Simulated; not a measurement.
# The crystal structure of KCoF₃

KCoF₃ (space group Pm3̄m, No. 221), a = 4.079 Å. This is the relaxed structure, by PBE with D3(BJ) dispersion.

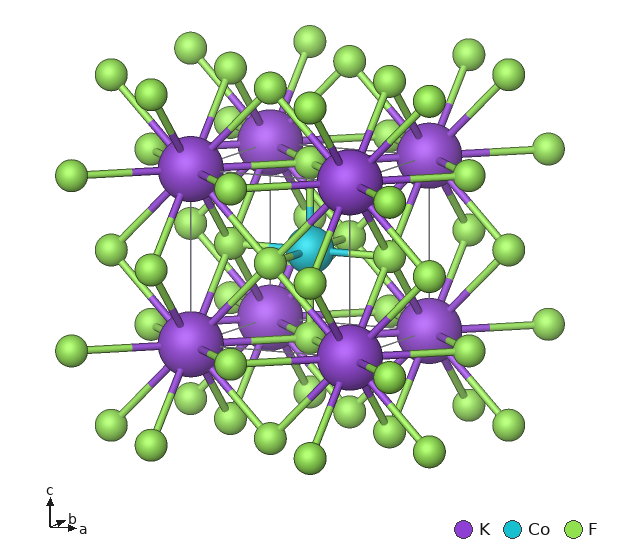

The frame is the conventional cell. Atoms beyond the cell are drawn where they complete the neighbours of those inside.

Each K has twelve F neighbours, 2.88 Å away, at the corners of a regular cuboctahedron. Around each Co lie six F, at the corners of a regular octahedron, 2.04 Å away. The KF₁₂ cuboctahedra share faces and corners with one another. The CoF₆ octahedra share corners with one another. Each F is bound to two Co and four K. The bonds link all atoms into one three-dimensional net.

With 1 formula unit in a cell of 67.9 Å³ the density is 3.79 g/cm³.

Cost of the run (cell relaxation, PBE+D3(BJ), spin-polarised, KCoF3, 5 atoms, k-mesh 6×6×6, cutoff 420 eV): 9.1 s of wall time on 4 threads of Arm Neoverse V2, shared host.
